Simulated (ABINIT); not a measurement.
# K2Se (Fm-3m): a self-consistent loop beyond G0W0, cycle by cycle, part 3 of 3

How far does self-consistency move the gap of K2Se (Fm-3m)?

ABINIT 10.8.3; LDA and many-body steps on it, plane waves. Known limits of the many-body steps: not at the basis limit; no spin-orbit coupling; coarse k mesh.

So far. Step 11 (QSGW, cycle 3): Against the cycle before, the gap moves by +0.104 eV.

## Step 14: QSGW, cycle 4

This step: QSGW on LDA, plane waves, norm-conserving pseudopotentials.

File run.abi:

```
acell 3*1.0 Angstrom
rprim 
  0.000000000000 3.838000000000 3.838000000000
  3.838000000000 0.000000000000 3.838000000000
  3.838000000000 3.838000000000 0.000000000000
ntypat 2
znucl 19 34
natom 3
typat 1 1 2
xred 
  0.250000000000 0.250000000000 0.250000000000
  0.750000000000 0.750000000000 0.750000000000
  0.000000000000 0.000000000000 0.000000000000
pp_dirpath "pseudos"
pseudos "K.upf, Se.upf"
ecut 48
ngkpt 2 2 2
nshiftk 1
shiftk 0 0 0
kptopt 1
chksymbreak 0
istwfk *1
occopt 1
irdwfk 1
optdriver 4
nband 67
gwcalctyp 28
ecutsigx 48
symsigma 0
nkptgw 3
kptgw 
  0.0000000000 0.0000000000 0.0000000000
  0.5000000000 0.0000000000 0.0000000000
  0.5000000000 0.5000000000 0.0000000000
bdgw 
  19 27
  19 27
  19 27
ecuteps 3.2
irdscr 1
ppmodel 1
irdqps 1
rhoqpmix 0.3
indata_prefix "in"
outdata_prefix "out"
tmpdata_prefix "tmp"
```

The run is started by

```console
$ OMP_NUM_THREADS=1 mpirun -n 8 abinit run.abi > log
```

Numbers of over 12 decimals in the logs are rounded to 6 here.

Log:

```text
.Version 10.8.3 of ABINIT. v10.8.2 released Aug 2026.

 Symmetries : space group Fm -3 m (#225); Bravais cF (face-center cubic)
[... echo of the input left out ...]
== DATASET  1 ==================================================================
-   mpi_nproc: 8, omp_nthreads: 1 (-1 if OMP is not activated)

--- !DatasetInfo
iteration_state: {dtset: 1, }
dimensions: {natom: 3, nkpt: 3, mband: 67, nsppol: 1, nspinor: 1, nspden: 1, mpw: 12150, }
cutoff_energies: {ecut:  48.0, pawecutdg:  -1.0, }
[...]
Convergence of QP corrections
 >>>>> For spin  1 <<<<<
.  kptgw no:  1; Maximum DeltaE = (   0.000   0.000) for band index:  1
.  kptgw no:  2; Maximum DeltaE = (   0.000   0.000) for band index:  2
.  kptgw no:  3; Maximum DeltaE = (  -0.032   0.000) for band index:  2

== END DATASET(S) ==============================================================
================================================================================

 -outvars: echo values of variables after computation  --------
           etotal      0.0000000000E+00
            nband          67
             nkpt           3
          spgroup         225
 [... the other variables as echoed above ...]

 Calculation completed.
```

Elapsed: 11 s, on 8 MPI ranks of Arm Neoverse V1, shared host; peak memory 3 GiB; 88 s of CPU time.

This step gave:

* quasiparticle gap on the points computed: 3.577 eV
* gap of the density functional on the mesh: 1.896 eV
* k of the valence top: 0.5, 0, 0
* k of the conduction bottom: 0, 0, 0
* least direct quasiparticle gap on the computed points: 3.686 eV

Against the cycle before, the gap moves by +0.057 eV.

## Step 15: Screening, 2×2×2 mesh, 67 bands, screening to 87.1 eV

This step: RPA screening on LDA, plane waves, norm-conserving pseudopotentials.

run.abi, as its differences from that of step 14:

```diff
@@ -24,21 +24,13 @@
 irdwfk 1
-optdriver 4
+optdriver 3
 nband 67
+ecuteps 3.2
+inclvkb 2
+awtr 1
+symchi 1
 gwcalctyp 28
-ecutsigx 48
-symsigma 0
-nkptgw 3
-kptgw 
-  0.0000000000 0.0000000000 0.0000000000
-  0.5000000000 0.0000000000 0.0000000000
-  0.5000000000 0.5000000000 0.0000000000
-bdgw 
-  19 27
-  19 27
-  19 27
-ecuteps 3.2
-irdscr 1
-ppmodel 1
-irdqps 1
-rhoqpmix 0.3
+mbpt_sciss 1.728 eV
+nqptdm 1
+qptdm 
+  0 0 0
 indata_prefix "in"
```

Log:

```text
.Version 10.8.3 of ABINIT. v10.8.2 released Aug 2026.

 Symmetries : space group Fm -3 m (#225); Bravais cF (face-center cubic)
[... echo of the input left out ...]
== DATASET  1 ==================================================================
-   mpi_nproc: 8, omp_nthreads: 1 (-1 if OMP is not activated)

--- !DatasetInfo
iteration_state: {dtset: 1, }
dimensions: {natom: 3, nkpt: 3, mband: 67, nsppol: 1, nspinor: 1, nspden: 1, mpw: 12150, }
cutoff_energies: {ecut:  48.0, pawecutdg:  -1.0, }
[...]
[... chi0 elements left out ...]
 For q-point:  0.000010 0.000020 0.000030
  dielectric constant =   3.4661
  dielectric constant without local fields =   4.1137

  Average fulfillment of the sum rule on Im[epsilon] for q-point    1 :     34.38  [%]
[... wings left out ...]
== END DATASET(S) ==============================================================
================================================================================

 -outvars: echo values of variables after computation  --------
           etotal      0.0000000000E+00
            nband          67
             nkpt           3
          spgroup         225
 [... the other variables as echoed above ...]

 Calculation completed.
```

Elapsed: 6.1 s, on 8 MPI ranks; peak memory 1.6 GiB.

Numbers from this step:

```yaml
eps_infinity_with_local_fields_on_this_mesh_along_the_program_s_q_direction: 3.466
the_same_without_local_fields: 4.114
plasma_frequency: 22.63 eV
plane_waves_in_the_screening_matrix: 181
```

This screening uses the functional's bands under a rigid shift, the mean opening of the cycle before.

## Step 16: Screening, 2×2×2 mesh, 67 bands, screening to 87.1 eV

This step: RPA screening on LDA from quasiparticle energies and orbitals, plane waves, norm-conserving pseudopotentials.

run.abi, as its differences from that of step 15:

```diff
@@ -30,7 +30,8 @@
 symchi 1
+irdqps 1
 gwcalctyp 28
-mbpt_sciss 1.728 eV
-nqptdm 1
+nqptdm 2
 qptdm 
-  0 0 0
+  0.5000000000 0.0000000000 0.0000000000
+  0.5000000000 0.5000000000 0.0000000000
 indata_prefix "in"
```

File mrgscr.stdin:

```
2
merged
q0_SCR
out_SCR
1
```

The run is started by

```console
$ OMP_NUM_THREADS=1 mpirun -n 8 abinit run.abi > log; mrgscr < mrgscr.stdin
```

Log:

```text
.Version 10.8.3 of ABINIT. v10.8.2 released Aug 2026.

 Symmetries : space group Fm -3 m (#225); Bravais cF (face-center cubic)
[... echo of the input left out ...]
== DATASET  1 ==================================================================
-   mpi_nproc: 8, omp_nthreads: 1 (-1 if OMP is not activated)

--- !DatasetInfo
iteration_state: {dtset: 1, }
dimensions: {natom: 3, nkpt: 3, mband: 67, nsppol: 1, nspinor: 1, nspden: 1, mpw: 12150, }
cutoff_energies: {ecut:  48.0, pawecutdg:  -1.0, }
[...]
q-point number  2        q = ( 0.500000, 0.500000, 0.000000) [r.l.u.]
--------------------------------------------------------------------------------
[... chi0 elements left out ...]
  Average fulfillment of the sum rule on Im[epsilon] for q-point    3 :     38.37  [%]

== END DATASET(S) ==============================================================
================================================================================

 -outvars: echo values of variables after computation  --------
           etotal      0.0000000000E+00
            nband          67
             nkpt           3
          spgroup         225
 [... the other variables as echoed above ...]

 Calculation completed.
```

It took 4.7 s on 8 MPI ranks; peak memory 1.1 GiB.

Numbers from this step:

| Quantity | Value |
| --- | --- |
| plasma frequency | 22.63 eV |
| plane waves in the screening matrix | 181 |

This screening reads the quasiparticle levels of the cycle before.

## Step 17: QSGW, cycle 5

This step: QSGW on LDA, plane waves, norm-conserving pseudopotentials.

run.abi, as its differences from that of step 16:

```diff
@@ -24,14 +24,21 @@
 irdwfk 1
-optdriver 3
+optdriver 4
 nband 67
-ecuteps 3.2
-inclvkb 2
-awtr 1
-symchi 1
-irdqps 1
 gwcalctyp 28
-nqptdm 2
-qptdm 
+ecutsigx 48
+symsigma 0
+nkptgw 3
+kptgw 
+  0.0000000000 0.0000000000 0.0000000000
   0.5000000000 0.0000000000 0.0000000000
   0.5000000000 0.5000000000 0.0000000000
+bdgw 
+  19 27
+  19 27
+  19 27
+ecuteps 3.2
+irdscr 1
+ppmodel 1
+irdqps 1
+rhoqpmix 0.3
 indata_prefix "in"
```

The run is started by

```console
$ OMP_NUM_THREADS=1 mpirun -n 8 abinit run.abi > log
```

Log:

```text
.Version 10.8.3 of ABINIT. v10.8.2 released Aug 2026.

 Symmetries : space group Fm -3 m (#225); Bravais cF (face-center cubic)
[... echo of the input left out ...]
== DATASET  1 ==================================================================
-   mpi_nproc: 8, omp_nthreads: 1 (-1 if OMP is not activated)

--- !DatasetInfo
iteration_state: {dtset: 1, }
dimensions: {natom: 3, nkpt: 3, mband: 67, nsppol: 1, nspinor: 1, nspden: 1, mpw: 12150, }
cutoff_energies: {ecut:  48.0, pawecutdg:  -1.0, }
[...]
Convergence of QP corrections
 >>>>> For spin  1 <<<<<
.  kptgw no:  1; Maximum DeltaE = (   0.000   0.000) for band index:  8
.  kptgw no:  2; Maximum DeltaE = (   0.000   0.000) for band index:  2
.  kptgw no:  3; Maximum DeltaE = (   0.012  -0.000) for band index:  4

== END DATASET(S) ==============================================================
================================================================================

 -outvars: echo values of variables after computation  --------
           etotal      0.0000000000E+00
            nband          67
             nkpt           3
          spgroup         225
 [... the other variables as echoed above ...]

 Calculation completed.
```

Wall time 11 s (8 MPI ranks); peak memory 3 GiB.

Numbers from this step:

* quasiparticle gap on the points computed: 3.601 eV
* gap of the density functional on the mesh: 1.896 eV
* k of the valence top: 0.5, 0, 0
* k of the conduction bottom: 0, 0, 0
* least direct quasiparticle gap on the computed points: 3.71 eV

Against the cycle before, the gap moves by +0.024 eV.

## Step 18: Screening, 2×2×2 mesh, 67 bands, screening to 87.1 eV

This step: RPA screening on LDA, plane waves, norm-conserving pseudopotentials.

run.abi, as its differences from that of step 17:

```diff
@@ -24,21 +24,13 @@
 irdwfk 1
-optdriver 4
+optdriver 3
 nband 67
+ecuteps 3.2
+inclvkb 2
+awtr 1
+symchi 1
 gwcalctyp 28
-ecutsigx 48
-symsigma 0
-nkptgw 3
-kptgw 
-  0.0000000000 0.0000000000 0.0000000000
-  0.5000000000 0.0000000000 0.0000000000
-  0.5000000000 0.5000000000 0.0000000000
-bdgw 
-  19 27
-  19 27
-  19 27
-ecuteps 3.2
-irdscr 1
-ppmodel 1
-irdqps 1
-rhoqpmix 0.3
+mbpt_sciss 1.752 eV
+nqptdm 1
+qptdm 
+  0 0 0
 indata_prefix "in"
```

Log:

```text
.Version 10.8.3 of ABINIT. v10.8.2 released Aug 2026.

 Symmetries : space group Fm -3 m (#225); Bravais cF (face-center cubic)
[... echo of the input left out ...]
== DATASET  1 ==================================================================
-   mpi_nproc: 8, omp_nthreads: 1 (-1 if OMP is not activated)

--- !DatasetInfo
iteration_state: {dtset: 1, }
dimensions: {natom: 3, nkpt: 3, mband: 67, nsppol: 1, nspinor: 1, nspden: 1, mpw: 12150, }
cutoff_energies: {ecut:  48.0, pawecutdg:  -1.0, }
[...]
[... chi0 elements left out ...]
 For q-point:  0.000010 0.000020 0.000030
  dielectric constant =   3.4568
  dielectric constant without local fields =   4.1010

  Average fulfillment of the sum rule on Im[epsilon] for q-point    1 :     34.42  [%]
[... wings left out ...]
== END DATASET(S) ==============================================================
================================================================================

 -outvars: echo values of variables after computation  --------
           etotal      0.0000000000E+00
            nband          67
             nkpt           3
          spgroup         225
 [... the other variables as echoed above ...]

 Calculation completed.
```

The job ended after 6.1 s (8 MPI ranks; peak memory 1.6 GiB; 48 s of CPU time).

This step gave:

| Property | Result |
| --- | --- |
| ε∞ with local fields, on this mesh, along the program's q direction | 3.457 |
| the same without local fields | 4.101 |
| plasma frequency | 22.63 eV |
| plane waves in the screening matrix | 181 |

This screening uses the functional's bands under a rigid shift, the mean opening of the cycle before.

## Step 19: Screening, 2×2×2 mesh, 67 bands, screening to 87.1 eV

This step: RPA screening on LDA from quasiparticle energies and orbitals, plane waves, norm-conserving pseudopotentials.

run.abi, as its differences from that of step 18:

```diff
@@ -30,7 +30,8 @@
 symchi 1
+irdqps 1
 gwcalctyp 28
-mbpt_sciss 1.752 eV
-nqptdm 1
+nqptdm 2
 qptdm 
-  0 0 0
+  0.5000000000 0.0000000000 0.0000000000
+  0.5000000000 0.5000000000 0.0000000000
 indata_prefix "in"
```

mrgscr.stdin is that of step 16.

The run is started by

```console
$ OMP_NUM_THREADS=1 mpirun -n 8 abinit run.abi > log; mrgscr < mrgscr.stdin
```

Log:

```text
.Version 10.8.3 of ABINIT. v10.8.2 released Aug 2026.

 Symmetries : space group Fm -3 m (#225); Bravais cF (face-center cubic)
[... echo of the input left out ...]
== DATASET  1 ==================================================================
-   mpi_nproc: 8, omp_nthreads: 1 (-1 if OMP is not activated)

--- !DatasetInfo
iteration_state: {dtset: 1, }
dimensions: {natom: 3, nkpt: 3, mband: 67, nsppol: 1, nspinor: 1, nspden: 1, mpw: 12150, }
cutoff_energies: {ecut:  48.0, pawecutdg:  -1.0, }
[...]
q-point number  2        q = ( 0.500000, 0.500000, 0.000000) [r.l.u.]
--------------------------------------------------------------------------------
[... chi0 elements left out ...]
  Average fulfillment of the sum rule on Im[epsilon] for q-point    3 :     38.37  [%]

== END DATASET(S) ==============================================================
================================================================================

 -outvars: echo values of variables after computation  --------
           etotal      0.0000000000E+00
            nband          67
             nkpt           3
          spgroup         225
 [... the other variables as echoed above ...]

 Calculation completed.
```

The job ended after 4.6 s (8 MPI ranks; peak memory 1.2 GiB; 36 s of CPU time).

Numbers from this step:

* plasma frequency: 22.63 eV
* plane waves in the screening matrix: 181

This screening reads the quasiparticle levels of the cycle before.

## Step 20: QSGW, cycle 6

This step: QSGW on LDA, plane waves, norm-conserving pseudopotentials.

run.abi, as its differences from that of step 19:

```diff
@@ -24,14 +24,21 @@
 irdwfk 1
-optdriver 3
+optdriver 4
 nband 67
-ecuteps 3.2
-inclvkb 2
-awtr 1
-symchi 1
-irdqps 1
 gwcalctyp 28
-nqptdm 2
-qptdm 
+ecutsigx 48
+symsigma 0
+nkptgw 3
+kptgw 
+  0.0000000000 0.0000000000 0.0000000000
   0.5000000000 0.0000000000 0.0000000000
   0.5000000000 0.5000000000 0.0000000000
+bdgw 
+  19 27
+  19 27
+  19 27
+ecuteps 3.2
+irdscr 1
+ppmodel 1
+irdqps 1
+rhoqpmix 0.3
 indata_prefix "in"
```

The run is started by

```console
$ OMP_NUM_THREADS=1 mpirun -n 8 abinit run.abi > log
```

Log:

```text
.Version 10.8.3 of ABINIT. v10.8.2 released Aug 2026.

 Symmetries : space group Fm -3 m (#225); Bravais cF (face-center cubic)
[... echo of the input left out ...]
== DATASET  1 ==================================================================
-   mpi_nproc: 8, omp_nthreads: 1 (-1 if OMP is not activated)

--- !DatasetInfo
iteration_state: {dtset: 1, }
dimensions: {natom: 3, nkpt: 3, mband: 67, nsppol: 1, nspinor: 1, nspden: 1, mpw: 12150, }
cutoff_energies: {ecut:  48.0, pawecutdg:  -1.0, }
[...]
Convergence of QP corrections
 >>>>> For spin  1 <<<<<
.  kptgw no:  1; Maximum DeltaE = (   0.000   0.000) for band index:  9
.  kptgw no:  2; Maximum DeltaE = (   0.000   0.000) for band index:  5
.  kptgw no:  3; Maximum DeltaE = (   0.004   0.000) for band index:  6

== END DATASET(S) ==============================================================
================================================================================

 -outvars: echo values of variables after computation  --------
           etotal      0.0000000000E+00
            nband          67
             nkpt           3
          spgroup         225
 [... the other variables as echoed above ...]

 Calculation completed.
```

Wall time 11 s (8 MPI ranks); peak memory 3 GiB.

Numbers from this step:

- quasiparticle gap on the points computed: 3.609 eV
- gap of the density functional on the mesh: 1.896 eV
- k of the valence top: 0.5, 0, 0
- k of the conduction bottom: 0, 0, 0
- least direct quasiparticle gap on the computed points: 3.718 eV

Against the cycle before, the gap moves by +0.008 eV.

## Step 21: The runs together

Times are wall times on 8 MPI ranks of Arm Neoverse V1, shared host, good to a factor of about two. A run's time includes the screening step that it read.

```tsv
run	mesh	bands	screening cutoff (eV)	DFT gap (eV)	gap on the mesh (eV)	direct (eV)	ε∞ used	time
G0W0	2×2×2	67	87.1	1.896	3.005	3.122	4.53	12 s
QSGW, cycle 1	2×2×2	67	87.1	1.896	3.223	3.336	4.53	18 s
QSGW, cycle 2	2×2×2	67	87.1	1.896	3.416	3.532	3.62	21 s
QSGW, cycle 3	2×2×2	67	87.1	1.896	3.520	3.631	3.53	22 s
QSGW, cycle 4	2×2×2	67	87.1	1.896	3.577	3.686	3.49	22 s
QSGW, cycle 5	2×2×2	67	87.1	1.896	3.601	3.710	3.47	22 s
QSGW, cycle 6	2×2×2	67	87.1	1.896	3.609	3.718	3.46	22 s
```

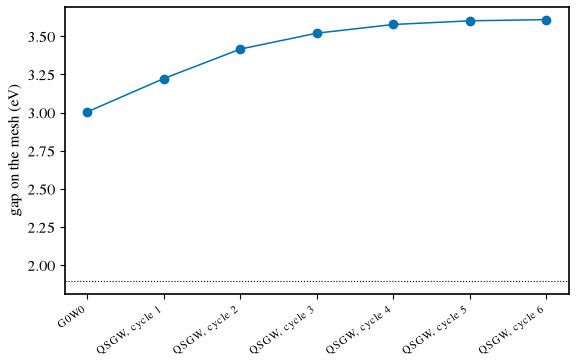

The gap through the cycles; the dotted line is the starting gap.

## Step 22: Outcome

| Property | Result |
| --- | --- |
| G0W0 | 3.005 eV |
| QSGW, cycle 1 | 3.223 eV |
| QSGW, cycle 2 | 3.416 eV |
| QSGW, cycle 3 | 3.520 eV |
| QSGW, cycle 4 | 3.577 eV |
| QSGW, cycle 5 | 3.601 eV |
| QSGW, cycle 6 | 3.609 eV |
| known limits | not at the basis limit; no spin-orbit coupling; coarse k mesh |

What this shows: Only the bands that the input lists are updated; the others, empty or deep, keep the functional's energies or take a rigid shift. QSGW ends at 3.61 eV, +0.60 eV from G0W0, after 6 cycles that took 2 min beside the first screening; the last moved the gap by 0.008 eV. Bands and cutoff are finite, so the gap is not at the basis limit. The miss can reach some tenths of an eV and take either sign; the mesh is an error of its own. In the G0W0 runs levels were corrected at 2 k points alone, so a gap called «on the mesh» is the least over those, and an edge elsewhere would be missed. The 2×2×2 mesh is coarse for this cell, which bears on the long-range parts of exchange and screening. In the updated screening the q = 0 part is built from Kohn-Sham bands under a rigid shift, the other q from the quasiparticle levels. The many-body steps are scalar-relativistic: spin-orbit coupling is not in them.

[Paths, hosts, dates, memory and timing lines, banners, echoed tables and standing remarks are left out of the program output.]

[Logs are printed without paths, hosts, clocks, repeated set-up lines and the standing remarks that a program may print on its own settings, such as how far it seeks lower states.]

[Runs of the session that timed out or met a known fault of the program may be left out.]

[Hosts, paths, dates, database ids (printed as entryN), source tags and the programs' standing remarks are cut or masked in the printed files.]

[G0W0 gaps are taken among the corrected bands and points alone; a level outside them can change the order at an edge.]

[Where the unnamed code stands beside ABINIT at settings called matched, ABINIT's density can come from a denser mesh and the files from another edition; pairs whose starting gaps differed by over 0.03 eV were left out, so agreement reads better than it is.]
